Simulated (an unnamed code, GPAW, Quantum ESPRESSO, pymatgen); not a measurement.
# How much do settings and programs move the PBEsol cell of YRh2?, part 2 of 2

The experiment: a structure determination of YRh2 (Zeitschrift fuer Metallkunde 64 197 1973; from the Crystallography Open Database) gives coordinates of symmetry Fd-3m and, in the standard setting, a = 7.4980 Å; the temperature isn't stated. Of 2 other database entries left by a screen for date, conditions and known doubts (one for each paper, copies merged, outliers from papers on other subjects dropped), 1 agrees within 0.3 % on the edges; their volumes differ by -1.6 to -0.4 %. The calculations give a static lattice, without the thermal and zero-point expansion that the measured cell holds, so a cell somewhat smaller than measured can be the better one. Before PBEsol is judged against this, how far do numerical settings and the program move its result?

Plane-wave DFT relaxations.

So far. Step 4 (PBEsol, cutoff 600 eV): PBEsol, cutoff 600 eV: volume error -2.2 %, against -2.1 % for PBEsol; the edges move by 0.00 % at most. Step 5 (PBEsol, k-mesh 10×10×10): PBEsol, k-mesh 10×10×10: volume error -2.1 %, against -2.1 % for PBEsol; the edges move by 0.00 % at most.

## Step 6: PBEsol, norm-conserving

Level of this step: DFT, PBEsol, plane waves, norm-conserving default files, scalar-relativistic, no spin, cell and ions relaxed at zero pressure, no thermal or zero-point expansion (unnamed code).

Norm-conserving potentials replace PAW as a check on the core treatment; they need a much higher cutoff.

File input.yaml:

```yaml
crystal:
  lattice:
    - [0.0, 3.749, 3.749]
    - [3.749, 0.0, 3.749]
    - [3.749, 3.749, 0.0]
  atoms:
    - { symbol: "Y", position: [0.0, 0.0, 0.0] }
    - { symbol: "Y", position: [0.25, 0.25, 0.25] }
    - { symbol: Rh, position: [0.625, 0.625, 0.625] }
    - { symbol: Rh, position: [0.125, 0.625, 0.625] }
    - { symbol: Rh, position: [0.625, 0.625, 0.125] }
    - { symbol: Rh, position: [0.625, 0.125, 0.625] }
kpoints:
  mp_grid: { grid: [8, 8, 8] }
scf:
  occupations: { method: fermi_dirac, width: 0.05 }
hamiltonian:
  xc: pbesol
  pseudopotentials: { kind: nc }
relax:
  f_tol: 0.01
  max_steps: 60
  cell: { stress_tol: 0.02 }
output:
  forces: true
  stress: true
```

Launch:

```
$ dft run input.yaml --threads 4 --pin off --max-ram 10240MiB --backend cpu --events-out ev --progress --plain --runs-dir out
```

Numbers of over 12 decimals in the logs are rounded to 6 here.

What it wrote:

```text
[...]
Crystal: 6 atoms, lattice volume = 105.384 Å³
Basis set: ecut = 1197.300995 eV, 9841 PW (Γ), exchange–correlation on 120×120×120 points (8 copies of the dense FFT grid, shifted against one another)
Bands: 54, of which v1, the nominal top of the filled ones, is band 45 counted from 1 (44 counted from 0)
Symmetry: 48 space group operations
[...]
k-points: 29 of 512
[...]
cell:  # Å, volume = 103.2405 Å³
    - [0, 3.723403, 3.723403]
    - [3.723403, 0, 3.723403]
    - [3.723403, 3.723403, 0]
  atoms:
    - { symbol: Y, position: [0, 0, 0] }
    - { symbol: Y, position: [0.250000, 0.250000, 0.250000] }
    - { symbol: Rh, position: [0.625, 0.625, 0.625] }
    - { symbol: Rh, position: [0.125000, 0.625, 0.625] }
    - { symbol: Rh, position: [0.625, 0.625, 0.125000] }
    - { symbol: Rh, position: [0.625, 0.125000, 0.625] }
[key lines of the parts left out:]
SCF converged after 8 iterations
Free energy (F): -14982.252469 eV
Fermi energy:    18.114373 eV
P = ⅓ Tr σ = -0.0000 GPa (-0.000 kbar)
```

Wall time 65 s (4 threads of Arm Neoverse V1, shared host); peak memory 1 GiB.

Conventional cell: a = 7.4468 Å (-0.68 %); volume 17.207 Å³ an atom.

PBEsol, norm-conserving: volume error -2.0 %, against -2.1 % for PBEsol; the edges move by 0.04 % at most.

## Step 7: PBEsol (QE, GBRV)

PBEsol is run once more in Quantum ESPRESSO, as an independent check.

File pw.in:

```
&control
  calculation = 'vc-relax'
  pseudo_dir = './'
  outdir = './tmp'
  disk_io = 'none'
  tstress = .true.
  tprnfor = .true.
  forc_conv_thr = 3.89e-04
  etot_conv_thr = 1.0e-4
  nstep = 60
/
&system
  ibrav = 0
  nat = 6
  ntyp = 2
  ecutwfc = 40
  ecutrho = 240
  occupations = 'smearing'
  smearing = 'fd'
  degauss = 0.00367
/
&electrons
  conv_thr = 3.0e-08
  mixing_beta = 0.4
  electron_maxstep = 120
/
&ions
/
&cell
  press_conv_thr = 0.15
/
ATOMIC_SPECIES
  Y 88.906 y_pbesol_v1.4.uspp.F.UPF
  Rh 102.906 rh_pbesol_v1.4.uspp.F.UPF
CELL_PARAMETERS angstrom
  0.00000000 3.74900000 3.74900000
  3.74900000 0.00000000 3.74900000
  3.74900000 3.74900000 0.00000000
ATOMIC_POSITIONS crystal
  Y 0.00000000 0.00000000 0.00000000
  Y 0.25000000 0.25000000 0.25000000
  Rh 0.62500000 0.62500000 0.62500000
  Rh 0.12500000 0.62500000 0.62500000
  Rh 0.62500000 0.62500000 0.12500000
  Rh 0.62500000 0.12500000 0.62500000
K_POINTS automatic
  8 8 8 0 0 0
```

Launch:

```
$ OMP_NUM_THREADS=1 mpirun -n 4 pw.x -nk 4 -in pw.in > pw.x.log
```

What it wrote:

```text
Program PWSCF v.7.5 starts

     This program is part of the open-source Quantum ESPRESSO suite
     for quantum simulation of materials; please cite
         "P. Giannozzi et al., J. Phys.:Condens. Matter 21 395502 (2009);
         "P. Giannozzi et al., J. Phys.:Condens. Matter 29 465901 (2017);
         "P. Giannozzi et al., J. Chem. Phys. 152 154105 (2020);
          URL
     in publications or presentations arising from this work. More details at

[...]
-0.00000000  -0.00002347  -0.00000000           -0.00       -3.45       -0.00
  -0.00000000  -0.00000000  -0.00002347           -0.00       -0.00       -3.45

     Message from routine punch:
     Nothing written, as per user request (disk_io='none')

     [... timings left out ...]
=------------------------------------------------------------------------------=
   JOB DONE.
=------------------------------------------------------------------------------=
[key lines of the parts left out:]
!    total energy              =    -870.27453133 Ry
the Fermi energy is    17.5458 ev
convergence has been achieved in  13 iterations
```

Conventional cell: a = 7.4343 Å (-0.85 %); volume 17.120 Å³ an atom.

The last calculation, on a fresh basis, leaves -0.35 GPa. That residue limits the comparison, and a cutoff test may show a larger error.

PBEsol (QE, GBRV): volume error -2.5 %, against -2.1 % for PBEsol; the edges move by 0.13 % at most.

## Step 8: Side by side

```
                    run  Δa (%)  ΔV (%)  wall time
                 PBEsol   -0.72    -2.1       13 s
  PBEsol, cutoff 300 eV   -0.61    -1.8       16 s
  PBEsol, cutoff 600 eV   -0.72    -2.2       18 s
PBEsol, k-mesh 10×10×10   -0.72    -2.1       18 s
PBEsol, norm-conserving   -0.68    -2.0       65 s
      PBEsol (QE, GBRV)   -0.85    -2.5          -
```

The unnamed code times are on 4 threads of Arm Neoverse V1, shared host.

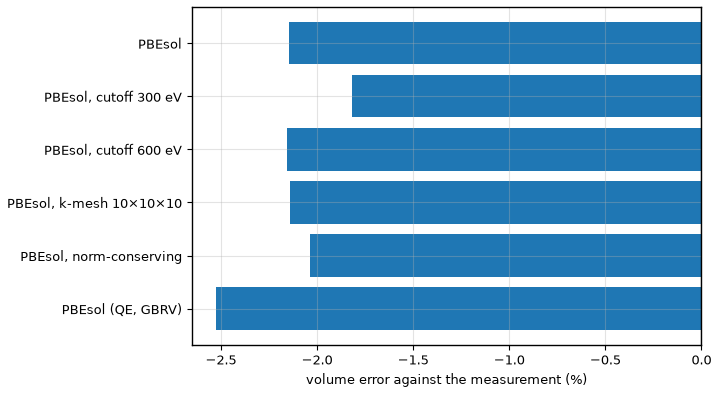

Volume error of each run; bars to the left are cells smaller than measured.

## Step 9: Results

```
measured volume                  : 17.564 Å³ an atom
PBEsol, base settings            : 17.187 Å³ an atom (-2.1 %)
range over the runs of the table : -2.5 to -1.8 %
```

**Reading.** Among the runs of the table, settings and programs move the PBEsol volume by 0.4 points at most (PBEsol (QE, GBRV)) and single edges by 0.13 %, against a volume error of -2.1 % in the base run. A denser mesh and a higher cutoff move no edge by more than 0.01 %. Across programs and their potentials the volume differs by -0.4 points (PBEsol (QE, GBRV)); their own cutoffs and meshes weren't tested, so this compares set-ups and not programs. Thermal and zero-point motion add to the measured volume, from a few tenths of a percent in stiff or open networks to a few percent in soft salts, soft metals and crystals of the lightest elements. A static lattice lacks it, so the fair target lies below the measured volume, by an amount that wasn't calculated. The other entries differ from the reference by up to 1.6 % in volume. The series held 18 more runs that this account leaves out, of which 6 used unsound settings on purpose. Their results may lie outside the ranges given here.

[Logs are printed without paths, hosts, clocks, repeated set-up lines and the standing remarks that a program may print on its own settings, such as how far it seeks lower states.]

[Hosts, paths, dates, database ids (printed as entryN), source tags and the programs' standing remarks are cut or masked in the printed files.]

[Quantum ESPRESSO's closing line is left out.]
